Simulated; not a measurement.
## Geometry relaxation of FeP (part 1 of 2)

The run: geometry relaxation of FeP (Pnma, 8 atoms in the cell). Method and program: DFT r2SCAN, scalar-relativistic, plane waves, PAW, spin-polarised.

The structure derives from an entry of the Crystallography Open Database. Figures and captions count atoms from 1; the log counts them from 0 in places.

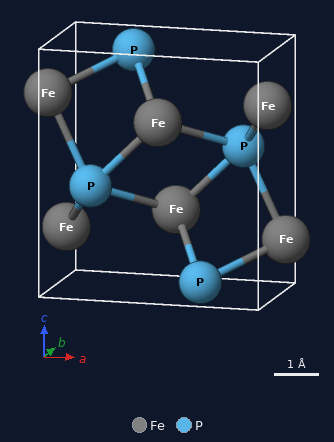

Figure 1. The starting structure (ball-and-stick view of the cell of the calculation, seen slightly off an axis).

The input:
```yaml
crystal:
  lattice:
    - [5.2293222743, 0.0, 0.0]
    - [0.0, 3.1040705222, 0.0]
    - [0.0, 0.0, 5.809397441]
  atoms:
    - { symbol: Fe, position: [0.9999943789, 0.75, 0.2025980826], spin: 1.39 }
    - { symbol: Fe, position: [5.6204e-06, 0.25, 0.7974019174], spin: -1.39 }
    - { symbol: Fe, position: [0.5000056211, 0.25, 0.7025980826], spin: 1.39 }
    - { symbol: Fe, position: [0.4999943796, 0.75, 0.2974019174], spin: -1.39 }
    - { symbol: P, position: [0.8063767635, 0.75, 0.5686541829] }
    - { symbol: P, position: [0.1936232362, 0.25, 0.4313458171] }
    - { symbol: P, position: [0.6936232365, 0.25, 0.0686541829] }
    - { symbol: P, position: [0.3063767638, 0.75, 0.9313458171] }
basis:
  ecutwfc: 500
  ecutrho_ratio: 4
kpoints:
  mp_grid: { grid: [8, 12, 6] }
hamiltonian:
  xc: r2scan
scf:
  occupations: { method: gaussian, width: 0.05 }
output:
  forces: true
  stress: true
  eigenvalues: true
  populations: true
magnetization:
  spin_polarized: true
relax:
  f_tol: 0.01
  max_steps: 40
  cell: { stress_tol: 0.1, fix: [volume] }
```

Run on 4 threads of Intel Xeon (Granite Rapids), 32 GiB of memory available, shared host.

Launch command:
```bash
dft run input.yaml --threads 4 --pin off --max-ram 10240MiB --backend cpu --events-out ev --progress --plain --runs-dir out
```

Log:
```
Engine: dft, x86_64-unknown-linux-gnu
Pseudopotentials: kind: paw
Pseudopotential: Fe, paw, valence charge 16, recommended cutoff 500 eV (meta_gga), Fe.paw
Pseudopotential: P, paw, valence charge 5, recommended cutoff 500 eV (meta_gga), P.paw
Functional definition: r2SCAN
  parameter k0 = 0.174
  parameter k1 = 0.065
  parameter a1 = 4.9479
  exchange = r2scan_x(k0 = k0, k1 = k1, a1 = a1)
  correlation = r2scan_c
Crystal: 8 atoms, lattice volume = 94.299 Å³
Basis set: ecut = 500 eV, 2409 PW (Γ), exchange–correlation on 160×96×180 points (64 copies of the dense FFT grid, shifted against one another)
Bands: 54, of which v1, the nominal top of the filled ones, is band 42 counted from 1 (41 counted from 0)
Symmetry: 4 space group operations
Space group: Pmn21 (ITA 31), of the structure as read, at distance tolerance 4.6e-5 Å
Magnetic group: BNS 62.445 (UNI 543), of the structure as read, at distance tolerance 4.6e-5 Å
k-points: 140 of 576 (time reversal used)
Non-local potential: Fe, projectors of the file, l = 0: 3, l = 1: 2, l = 2: 3, l = 3: 1
Non-local potential: P, projectors of the file, l = 0: 2, l = 1: 2, l = 2: 2
PAW form: soft (Blöchl's): semilocal exchange-correlation on the pseudo side does not see the compensation charge
PAW frozen core: Fe, regenerated for the run's functional (the file was generated under x = pbe(κ = 0.804, μ = 0.2195149727645171), c = pbe(β = 0.06672455060314922))
PAW frozen core: P, regenerated for the run's functional (the file was generated under x = pbe(κ = 0.804, μ = 0.2195149727645171), c = pbe(β = 0.06672455060314922))
PAW one-centre angular grid: Fe, 590 points (default); XC on 160 Gauss nodes
PAW one-centre angular grid: P, 302 points (default); XC on 160 Gauss nodes
Initial density: superposition of atomic densities (chi_scale 0.1, normalization cell)
Starting moments: Σ|m| = 5.56 μB on 4 of 8 sites
Starting magnetic order: antiferromagnet; an inversion exchanges its spin sublattices: spin-degenerate at every k-point
Initial wavefunctions: pseudopotential atomic-orbital guess
Functional: x = r2scan, c = r2scan; τ floored in thin density (d = 2e-4 eV/Å³)
SCF iter   1: F=—  HF=-20978.251155 eV  |F-HF|=—  |Δ(HF+E_count)|=         —  Δρ=4.52e-2 (↑4.52e-2 ↓4.52e-2)  dr2=3.48e0  dr2_τ=4.92e-2  dr2_m=3.19e-1  M=-0.000 μB ∫|m|=5.894 μB  β_m=0.30  ethr=3.10e-3  ⟨swp⟩=6.3  Hψ=59646  notcnv=0  defer=103
Mixer restart at iter 1: flushing history
preconditioner: auto → Kerker (q_TF=auto, 2.676 Å⁻¹)  [metal: Δε(μ)=0.049 eV  Ē_g=7.779 eV  σ=0.050 eV  W_gap=0.50  n_scr=38 (ndim 8)  ℏωp=27.6 eV  f_vac=0.000  D(μ)=0.70/eV (n_scr^D=2)]
spin=Collinear: Kerker preconditioning applied to the charge; magnetization (m = ρ↑ − ρ↓) channel mixes plain (no charge-response kernel on spin).
SCF iter   2: F=—  HF=-20978.285753 eV  |F-HF|=—  |Δ(HF+E_count)|=   3.46e-2  Δρ=2.57e-2 (↑2.57e-2 ↓2.57e-2)  dr2=8.61e-1  dr2_τ=1.57e-2  dr2_m=2.47e-1  M=-0.000 μB ∫|m|=6.012 μB  β_m=0.30  ethr=3.10e-3  ⟨swp⟩=2.9  Hψ=26236  notcnv=0  defer=1550  κ⁻¹=1.0e0(r=1)
SCF iter   3: F=—  HF=-20980.245735 eV  |F-HF|=—  |Δ(HF+E_count)|=    1.96e0  Δρ=2.09e-2 (↑2.09e-2 ↓2.09e-2)  dr2=9.13e-1  dr2_τ=6.39e-3  dr2_m=1.45e-1  M=-0.000 μB ∫|m|=6.044 μB  β_m=0.30  ethr=1.03e-3  ⟨swp⟩=2.0  Hψ=16920  notcnv=0  defer=1550  κ⁻¹=1.5e-2(r=2)
SCF iter   4: F=—  HF=-20983.011359 eV  |F-HF|=—  |Δ(HF+E_count)|=    2.77e0  Δρ=1.26e-2 (↑1.26e-2 ↓1.26e-2)  dr2=5.57e-1  dr2_τ=2.01e-3  dr2_m=3.33e-2  M=0.000 μB ∫|m|=6.075 μB  β_m=0.30  ethr=1.03e-3  ⟨swp⟩=3.0  Hψ=23716  notcnv=0  defer=1550  κ⁻¹=6.6e-3(r=3)
SCF iter   5: F=—  HF=-20983.673039 eV  |F-HF|=—  |Δ(HF+E_count)|=   6.62e-1  Δρ=6.44e-3 (↑6.44e-3 ↓6.44e-3)  dr2=1.22e-1  dr2_τ=1.54e-3  dr2_m=1.08e-2  M=0.000 μB ∫|m|=6.105 μB  β_m=0.30  ethr=6.64e-4  ⟨swp⟩=3.0  Hψ=28400  notcnv=0  defer=1494  κ⁻¹=2.0e-3(r=4)
SCF iter   6: F=—  HF=-20983.722525 eV  |F-HF|=—  |Δ(HF+E_count)|=         —  Δρ=2.89e-3 (↑2.89e-3 ↓2.89e-3)  dr2=2.34e-2  dr2_τ=2.74e-4  dr2_m=1.24e-4  M=0.000 μB ∫|m|=6.104 μB  β_m=0.30  ethr=1.45e-4  ⟨swp⟩=3.0  Hψ=27633  notcnv=0  defer=1494
Mixer restart at iter 6: flushing history
SCF iter   7: F=—  HF=-20983.738731 eV  |F-HF|=—  |Δ(HF+E_count)|=   1.62e-2  Δρ=2.93e-3 (↑2.93e-3 ↓2.92e-3)  dr2=2.61e-2  dr2_τ=2.07e-4  dr2_m=7.21e-5  M=0.000 μB ∫|m|=6.110 μB  β_m=0.30  ethr=2.79e-5  ⟨swp⟩=1.0  Hψ=15120  notcnv=0  defer=1494  κ⁻¹=1.0e0(r=1)
SCF iter   8: F=—  HF=-20983.717766 eV  |F-HF|=—  |Δ(HF+E_count)|=   2.10e-2  Δρ=3.77e-3 (↑3.77e-3 ↓3.76e-3)  dr2=4.02e-2  dr2_τ=3.38e-4  dr2_m=1.59e-4  M=0.000 μB ∫|m|=6.100 μB  β_m=0.30  ethr=2.79e-5  ⟨swp⟩=2.0  Hψ=16962  notcnv=0  defer=1494  κ⁻¹=3.7e-1(r=2)
SCF iter   9: F=—  HF=-20983.755910 eV  |F-HF|=—  |Δ(HF+E_count)|=   3.81e-2  Δρ=7.51e-4 (↑7.51e-4 ↓7.51e-4)  dr2=9.08e-4  dr2_τ=1.31e-5  dr2_m=2.59e-4  M=0.000 μB ∫|m|=6.143 μB  β_m=0.30  ethr=2.79e-5  ⟨swp⟩=2.0  Hψ=24266  notcnv=0  defer=1494  κ⁻¹=2.4e-4(r=3)
SCF iter  10: F=—  HF=-20983.755960 eV  |F-HF|=—  |Δ(HF+E_count)|=   5.00e-5  Δρ=3.07e-4 (↑3.06e-4 ↓3.07e-4)  dr2=2.00e-4  dr2_τ=1.30e-6  dr2_m=1.21e-5  M=0.000 μB ∫|m|=6.146 μB  β_m=0.30  ethr=1.08e-6  ⟨swp⟩=2.0  Hψ=24225  notcnv=0  defer=1494  κ⁻¹=8.8e-5(r=4)
SCF iter  11: F=—  HF=-20983.755988 eV  |F-HF|=—  |Δ(HF+E_count)|=   2.80e-5  Δρ=2.60e-4 (↑2.59e-4 ↓2.60e-4)  dr2=1.93e-4  dr2_τ=1.72e-6  dr2_m=2.80e-6  M=0.000 μB ∫|m|=6.148 μB  β_m=0.30  ethr=2.38e-7  ⟨swp⟩=2.0  Hψ=21221  notcnv=0  defer=1494  κ⁻¹=7.4e-5(r=5)
SCF iter  12: F=—  HF=-20983.755978 eV  |F-HF|=—  |Δ(HF+E_count)|=   9.56e-6  Δρ=1.69e-4 (↑1.68e-4 ↓1.69e-4)  dr2=8.95e-5  dr2_τ=8.74e-7  dr2_m=8.29e-7  M=0.000 μB ∫|m|=6.149 μB  β_m=0.30  ethr=2.30e-7  ⟨swp⟩=1.0  Hψ=15120  notcnv=0  defer=1494  κ⁻¹=1.7e-5(r=6)
SCF iter  13: F=—  HF=-20983.755996 eV  |F-HF|=—  |Δ(HF+E_count)|=   1.73e-5  Δρ=6.81e-5 (↑6.76e-5 ↓6.81e-5)  dr2=9.24e-6  dr2_τ=6.26e-8  dr2_m=5.51e-7  M=-0.000 μB ∫|m|=6.149 μB  β_m=0.30  ethr=1.07e-7  ⟨swp⟩=2.0  Hψ=21818  notcnv=0  defer=1494  κ⁻¹=2.9e-6(r=7)
SCF iter  14: F=—  HF=-20983.755994 eV  |F-HF|=—  |Δ(HF+E_count)|=   2.07e-6  Δρ=2.28e-5 (↑2.25e-5 ↓2.28e-5)  dr2=3.00e-7  dr2_τ=1.56e-8  dr2_m=1.97e-7  M=-0.000 μB ∫|m|=6.149 μB  β_m=0.30  ethr=1.10e-8  ⟨swp⟩=2.0  Hψ=17490  notcnv=0  defer=1494  κ⁻¹=1.7e-6(r=8)
SCF iter  15: F=—  HF=-20983.755994 eV  |F-HF|=—  |Δ(HF+E_count)|=   4.72e-7  Δρ=1.12e-5 (↑1.12e-5 ↓1.11e-5)  dr2=3.03e-7  dr2_τ=7.56e-9  dr2_m=3.40e-9  M=0.000 μB ∫|m|=6.150 μB  β_m=0.30  ethr=3.57e-10  ⟨swp⟩=2.0  Hψ=26888  notcnv=0  defer=1494  κ⁻¹=5.9e-8(r=8)
SCF iter  16: F=—  HF=-20983.755994 eV  |F-HF|=—  |Δ(HF+E_count)|=   3.30e-8  Δρ=9.43e-6 (↑9.43e-6 ↓9.37e-6)  dr2=2.56e-7  dr2_τ=9.07e-10  dr2_m=3.10e-9  M=-0.000 μB ∫|m|=6.150 μB  β_m=0.30  ethr=3.57e-10  ⟨swp⟩=1.0  Hψ=15120  notcnv=0  defer=1494  κ⁻¹=5.1e-8(r=8)
SCF iter  17: F=-20983.755994 eV  HF=-20983.755994 eV  |F-HF|=2.61e-9  |Δ(HF+E_count)|=   1.00e-8  Δρ=3.10e-6 (↑3.10e-6 ↓3.05e-6)  dr2=1.61e-8  dr2_τ=1.53e-10  dr2_m=1.31e-9  M=-0.000 μB ∫|m|=6.150 μB  ethr=1.19e-10  ⟨swp⟩=9.8  Hψ=65204  notcnv=0
SCF 1 converged in 17 iterations: F = -20983.755994 eV  dr2 = 1.61e-8
  greatest PAW one-centre occupation: 1.003 electrons in one spin orbital (limit 2), on the Fe atom at site 2 (counted from 0), in its partial waves of l = 1
relax step   1: F+E_penalty+E_count = -20983.75599398 eV  Δ(F+E_penalty+E_count) = +0.000e0 eV  max|allowed force component| = 8.180e-2 eV/Å  Δτ_max = 0.0000 Å  P = -6.033 GPa  Ω = 94.299 Å³  fix = [volume]  reactions: volume -6.033 GPa  (17 SCF iters, dr2 threshold 1.00e-7 eV, accepted)
Initial density: handed on by an earlier stage of this run
Starting moments: Σ|m| = 5.56 μB on 4 of 8 sites; this step starts from the density that it was given
Initial wavefunctions: those handed on with the density
iter 1 solved again at ethr=5.32e-7 eV; its pass at ethr=3.10e-3 eV (dr2=4.47e-4 eV) is discarded
SCF iter   1: F=—  HF=-20983.755839 eV  |F-HF|=—  |Δ(HF+E_count)|=         —  Δρ=5.85e-4 (↑5.85e-4 ↓5.85e-4)  dr2=4.63e-4  dr2_τ=7.36e-4  dr2_m=9.10e-5  M=0.000 μB ∫|m|=6.151 μB  β_m=0.30  ethr=5.32e-7  ⟨swp⟩=2.1  Hψ=66458  notcnv=0
preconditioner: auto → Kerker (q_TF=auto, 2.188 Å⁻¹)  [metal: Δε(μ)=0.047 eV  Ē_g=7.717 eV  σ=0.050 eV  W_gap=0.43  n_scr=12 (ndim 8)  ℏωp=27.6 eV  f_vac=0.000  D(μ)=0.56/eV (n_scr^D=0)]
spin=Collinear: Kerker preconditioning applied to the charge; magnetization (m = ρ↑ − ρ↓) channel mixes plain (no charge-response kernel on spin).
SCF iter   2: F=—  HF=-20983.757579 eV  |F-HF|=—  |Δ(HF+E_count)|=   1.74e-3  Δρ=3.89e-4 (↑3.89e-4 ↓3.89e-4)  dr2=1.42e-4  dr2_τ=5.81e-6  dr2_m=5.52e-5  M=0.000 μB ∫|m|=6.155 μB  β_m=0.30  ethr=5.32e-7  ⟨swp⟩=2.0  Hψ=26880  notcnv=0  κ⁻¹=1.0e0(r=1)
SCF iter   3: F=—  HF=-20983.757648 eV  |F-HF|=—  |Δ(HF+E_count)|=   6.96e-5  Δρ=2.58e-4 (↑2.58e-4 ↓2.58e-4)  dr2=6.13e-5  dr2_τ=1.84e-6  dr2_m=2.51e-5  M=-0.000 μB ∫|m|=6.155 μB  β_m=0.30  ethr=1.69e-7  ⟨swp⟩=1.0  Hψ=15120  notcnv=0  κ⁻¹=2.9e-2(r=2)
SCF iter   4: F=—  HF=-20983.757710 eV  |F-HF|=—  |Δ(HF+E_count)|=   6.15e-5  Δρ=6.27e-5 (↑6.27e-5 ↓6.27e-5)  dr2=6.04e-6  dr2_τ=9.19e-8  dr2_m=1.27e-6  M=0.000 μB ∫|m|=6.157 μB  β_m=0.30  ethr=7.29e-8  ⟨swp⟩=2.0  Hψ=26872  notcnv=0  κ⁻¹=1.4e-3(r=3)
SCF iter   5: F=—  HF=-20983.757717 eV  |F-HF|=—  |Δ(HF+E_count)|=   7.54e-6  Δρ=3.00e-5 (↑3.00e-5 ↓3.00e-5)  dr2=2.02e-6  dr2_τ=1.60e-8  dr2_m=1.92e-7  M=-0.000 μB ∫|m|=6.156 μB  β_m=0.30  ethr=7.19e-9  ⟨swp⟩=2.0  Hψ=21374  notcnv=0  κ⁻¹=3.7e-4(r=4)
SCF iter   6: F=—  HF=-20983.757720 eV  |F-HF|=—  |Δ(HF+E_count)|=   3.16e-6  Δρ=1.56e-5 (↑1.56e-5 ↓1.56e-5)  dr2=4.48e-7  dr2_τ=3.79e-9  dr2_m=9.53e-8  M=-0.000 μB ∫|m|=6.156 μB  β_m=0.30  ethr=2.41e-9  ⟨swp⟩=2.0  Hψ=22406  notcnv=0  κ⁻¹=3.2e-5(r=5)
SCF iter   7: F=-20983.757721 eV  HF=-20983.757721 eV  |F-HF|=1.24e-7  |Δ(HF+E_count)|=   6.20e-7  Δρ=1.20e-5 (↑1.20e-5 ↓1.20e-5)  dr2=2.32e-7  dr2_τ=3.66e-9  dr2_m=6.39e-8  M=-0.000 μB ∫|m|=6.156 μB  ethr=5.34e-10  ⟨swp⟩=2.7  Hψ=51800  notcnv=0
SCF 2 converged in 7 iterations: F = -20983.757721 eV  dr2 = 2.32e-7
  greatest PAW one-centre occupation: 1.003 electrons in one spin orbital (limit 2), on the Fe atom at site 1 (counted from 0), in its partial waves of l = 1
relax step   2: F+E_penalty+E_count = -20983.75772079 eV  Δ(F+E_penalty+E_count) = -1.727e-3 eV  max|allowed force component| = 3.967e-2 eV/Å  Δτ_max = 0.0048 Å  P = -5.781 GPa  Ω = 94.299 Å³  fix = [volume]  reactions: volume -5.781 GPa  (7 SCF iters, dr2 threshold 6.47e-7 eV, accepted)
iter 1 solved again at ethr=2.92e-8 eV; its pass at ethr=3.10e-3 eV (dr2=2.45e-5 eV) is discarded
SCF iter   1: F=—  HF=-20983.757753 eV  |F-HF|=—  |Δ(HF+E_count)|=         —  Δρ=1.85e-4 (↑1.85e-4 ↓1.85e-4)  dr2=2.54e-5  dr2_τ=6.07e-5  dr2_m=9.87e-6  M=0.000 μB ∫|m|=6.159 μB  β_m=0.30  ethr=2.92e-8  ⟨swp⟩=3.0  Hψ=64759  notcnv=0
preconditioner: auto → Kerker (q_TF=auto, 2.188 Å⁻¹)  [metal: Δε(μ)=0.047 eV  Ē_g=7.716 eV  σ=0.050 eV  W_gap=0.44  n_scr=12 (ndim 8)  ℏωp=27.6 eV  f_vac=0.000  D(μ)=0.56/eV (n_scr^D=0)]
spin=Collinear: Kerker preconditioning applied to the charge; magnetization (m = ρ↑ − ρ↓) channel mixes plain (no charge-response kernel on spin).
SCF iter   2: F=—  HF=-20983.757903 eV  |F-HF|=—  |Δ(HF+E_count)|=   1.50e-4  Δρ=1.33e-4 (↑1.33e-4 ↓1.33e-4)  dr2=1.10e-5  dr2_τ=6.21e-7  dr2_m=6.57e-6  M=0.000 μB ∫|m|=6.160 μB  β_m=0.30  ethr=2.92e-8  ⟨swp⟩=2.0  Hψ=26886  notcnv=0  κ⁻¹=1.0e0(r=1)
SCF iter   3: F=—  HF=-20983.757912 eV  |F-HF|=—  |Δ(HF+E_count)|=   8.35e-6  Δρ=9.18e-5 (↑9.18e-5 ↓9.18e-5)  dr2=5.04e-6  dr2_τ=2.44e-7  dr2_m=3.39e-6  M=-0.000 μB ∫|m|=6.160 μB  β_m=0.30  ethr=1.31e-8  ⟨swp⟩=1.0  Hψ=15120  notcnv=0  κ⁻¹=2.9e-2(r=2)
SCF iter   4: F=—  HF=-20983.757920 eV  |F-HF|=—  |Δ(HF+E_count)|=   8.50e-6  Δρ=2.48e-5 (↑2.48e-5 ↓2.48e-5)  dr2=5.15e-7  dr2_τ=1.43e-8  dr2_m=3.14e-7  M=-0.000 μB ∫|m|=6.161 μB  β_m=0.30  ethr=5.99e-9  ⟨swp⟩=2.0  Hψ=26886  notcnv=0  κ⁻¹=1.2e-3(r=3)
SCF iter   5: F=—  HF=-20983.757921 eV  |F-HF|=—  |Δ(HF+E_count)|=   7.98e-7  Δρ=1.15e-5 (↑1.15e-5 ↓1.15e-5)  dr2=1.55e-7  dr2_τ=1.88e-9  dr2_m=6.66e-8  M=-0.000 μB ∫|m|=6.161 μB  β_m=0.30  ethr=6.13e-10  ⟨swp⟩=2.0  Hψ=22391  notcnv=0  κ⁻¹=3.7e-4(r=4)
SCF iter   6: F=—  HF=-20983.757921 eV  |F-HF|=—  |Δ(HF+E_count)|=   2.79e-7  Δρ=3.56e-6 (↑3.56e-6 ↓3.56e-6)  dr2=3.65e-8  dr2_τ=3.23e-10  dr2_m=2.56e-9  M=-0.000 μB ∫|m|=6.161 μB  β_m=0.30  ethr=1.85e-10  ⟨swp⟩=2.1  Hψ=24394  notcnv=0  κ⁻¹=4.3e-5(r=5)
SCF iter   7: F=-20983.757921 eV  HF=-20983.757921 eV  |F-HF|=1.01e-8  |Δ(HF+E_count)|=   2.17e-8  Δρ=2.78e-6 (↑2.78e-6 ↓2.78e-6)  dr2=2.13e-8  dr2_τ=2.58e-10  dr2_m=1.12e-9  M=-0.000 μB ∫|m|=6.161 μB  ethr=4.35e-11  ⟨swp⟩=2.1  Hψ=50457  notcnv=0
SCF 3 converged in 7 iterations: F = -20983.757921 eV  dr2 = 2.13e-8
relax step   3: F+E_penalty+E_count = -20983.75792131 eV  Δ(F+E_penalty+E_count) = -2.005e-4 eV  max|allowed force component| = 1.692e-2 eV/Å  Δτ_max = 0.0024 Å  P = -5.707 GPa  Ω = 94.299 Å³  energy of the carried Pulay correction = -1.152e-17 eV  fix = [volume]  reactions: volume -5.707 GPa  (7 SCF iters, dr2 threshold 9.84e-8 eV, accepted)
iter 1 solved again at ethr=1.48e-7 eV; its pass at ethr=3.10e-3 eV (dr2=1.24e-4 eV) is discarded
SCF iter   1: F=—  HF=-20983.757780 eV  |F-HF|=—  |Δ(HF+E_count)|=         —  Δρ=2.36e-4 (↑2.36e-4 ↓2.36e-4)  dr2=1.21e-4  dr2_τ=1.08e-4  dr2_m=2.00e-5  M=0.000 μB ∫|m|=6.167 μB  β_m=0.30  ethr=1.48e-7  ⟨swp⟩=2.0  Hψ=62228  notcnv=0
spin=Collinear: Kerker preconditioning applied to the charge; magnetization (m = ρ↑ − ρ↓) channel mixes plain (no charge-response kernel on spin).
SCF iter   2: F=—  HF=-20983.757988 eV  |F-HF|=—  |Δ(HF+E_count)|=   2.09e-4  Δρ=1.51e-4 (↑1.50e-4 ↓1.51e-4)  dr2=4.73e-5  dr2_τ=9.06e-7  dr2_m=9.30e-6  M=0.000 μB ∫|m|=6.166 μB  β_m=0.30  ethr=1.45e-7  ⟨swp⟩=2.0  Hψ=26846  notcnv=0  κ⁻¹=1.0e0(r=1)
SCF iter   3: F=—  HF=-20983.757991 eV  |F-HF|=—  |Δ(HF+E_count)|=   2.58e-6  Δρ=8.70e-5 (↑8.70e-5 ↓8.70e-5)  dr2=1.51e-5  dr2_τ=1.71e-7  dr2_m=3.50e-6  M=0.000 μB ∫|m|=6.167 μB  β_m=0.30  ethr=5.63e-8  ⟨swp⟩=1.3  Hψ=16708  notcnv=0  κ⁻¹=7.7e-2(r=2)
SCF iter   4: F=—  HF=-20983.757991 eV  |F-HF|=—  |Δ(HF+E_count)|=   7.18e-7  Δρ=2.47e-5 (↑2.47e-5 ↓2.47e-5)  dr2=2.91e-7  dr2_τ=1.29e-8  dr2_m=3.93e-7  M=-0.000 μB ∫|m|=6.168 μB  β_m=0.30  ethr=1.80e-8  ⟨swp⟩=2.1  Hψ=26555  notcnv=0  κ⁻¹=9.0e-4(r=3)
SCF iter   5: F=—  HF=-20983.757992 eV  |F-HF|=—  |Δ(HF+E_count)|=   1.17e-7  Δρ=1.88e-5 (↑1.88e-5 ↓1.88e-5)  dr2=1.29e-7  dr2_τ=7.57e-9  dr2_m=2.38e-7  M=0.000 μB ∫|m|=6.168 μB  β_m=0.30  ethr=3.46e-10  ⟨swp⟩=2.2  Hψ=21923  notcnv=0  κ⁻¹=2.9e-4(r=4)
SCF iter   6: F=—  HF=-20983.757992 eV  |F-HF|=—  |Δ(HF+E_count)|=   2.28e-7  Δρ=1.02e-5 (↑1.02e-5 ↓1.02e-5)  dr2=3.18e-8  dr2_τ=1.64e-9  dr2_m=7.90e-8  M=0.000 μB ∫|m|=6.169 μB  β_m=0.30  ethr=1.54e-10  ⟨swp⟩=2.0  Hψ=26886  notcnv=0  κ⁻¹=1.9e-5(r=5)
SCF iter   7: F=—  HF=-20983.757992 eV  |F-HF|=—  |Δ(HF+E_count)|=   3.97e-8  Δρ=5.94e-6 (↑5.94e-6 ↓5.94e-6)  dr2=1.21e-8  dr2_τ=6.82e-10  dr2_m=2.54e-8  M=0.000 μB ∫|m|=6.169 μB  β_m=0.30  ethr=3.79e-11  ⟨swp⟩=2.0  Hψ=25766  notcnv=0  κ⁻¹=5.1e-6(r=6)
SCF iter   8: F=-20983.757992 eV  HF=-20983.757992 eV  |F-HF|=2.02e-9  |Δ(HF+E_count)|=  2.95e-10  Δρ=2.26e-6 (↑2.26e-6 ↓2.26e-6)  dr2=4.87e-9  dr2_τ=1.49e-10  dr2_m=2.35e-9  M=-0.000 μB ∫|m|=6.170 μB  ethr=1.44e-11  ⟨swp⟩=2.2  Hψ=50913  notcnv=0
SCF 4 converged in 8 iterations: F = -20983.757992 eV  dr2 = 4.87e-9
relax step   4: F+E_penalty+E_count = -20983.75799184 eV  Δ(F+E_penalty+E_count) = -7.053e-5 eV  max|allowed force component| = 1.425e-3 eV/Å  Δτ_max = 0.0011 Å  P = -5.691 GPa  Ω = 94.299 Å³  energy of the carried Pulay correction = +2.304e-17 eV  fix = [volume]  reactions: volume -5.691 GPa  (8 SCF iters, dr2 threshold 1.79e-8 eV, accepted)
Initial wavefunctions: pseudopotential atomic-orbital guess (no wavefunctions were taken with the density)
iter 1 solved again at ethr=1.23e-7 eV; its pass at ethr=3.10e-3 eV (dr2=1.03e-4 eV) is discarded
```

The r2SCAN fixed-volume relaxation behind this (8 atoms in its input) needed 3.6 min on 4 threads of Intel Xeon 6975P-C (Granite Rapids). The machine was shared with other jobs. The program was a development build.
